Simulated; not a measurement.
# Ba₃PbO: a phonon dispersion with imaginary modes

Ba₃PbO, cubic, space group Pm3̄m (No. 221); a = 5.414 Å. The phonons were computed with PBEsol from force constants that density-functional perturbation theory gave on 2 × 2 × 2 wavevectors (a plane-wave cutoff of 420 eV and 8 × 8 × 8 k-points), at the computed lattice constants.

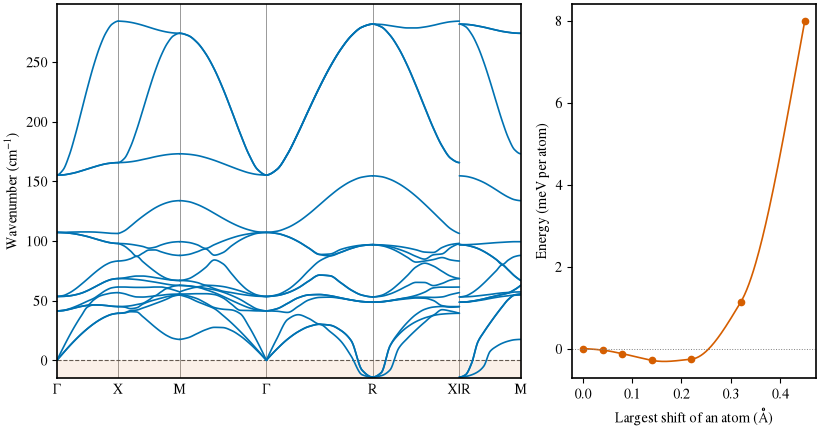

Imaginary frequencies are drawn below zero, as usual. Three branches dip below zero; the softest mode has 14.1i cm⁻¹, at R. A static lattice of this kind isn't a minimum of the energy with PBEsol: displacing the atoms along the softest mode lowers it. In it Ba has 100 % of the kinetic energy. The right-hand panel shows the energy as the atoms are moved along this pattern in the fixed cell: it falls to −0.28 meV per atom at a shift of about 0.14 Å and then rises again, one side of a double well. So small an imaginary frequency can change sign with the volume or the settings. Whether the structure survives at higher temperature isn't settled by this: that takes anharmonic calculations.

Measured cost: 7.6 min on 4 threads of Arm Neoverse V1, shared host (DFPT phonons, PBEsol, Ba3PbO, 5 atoms, k-mesh 8×8×8, cutoff 420 eV, q-mesh 2×2×2).
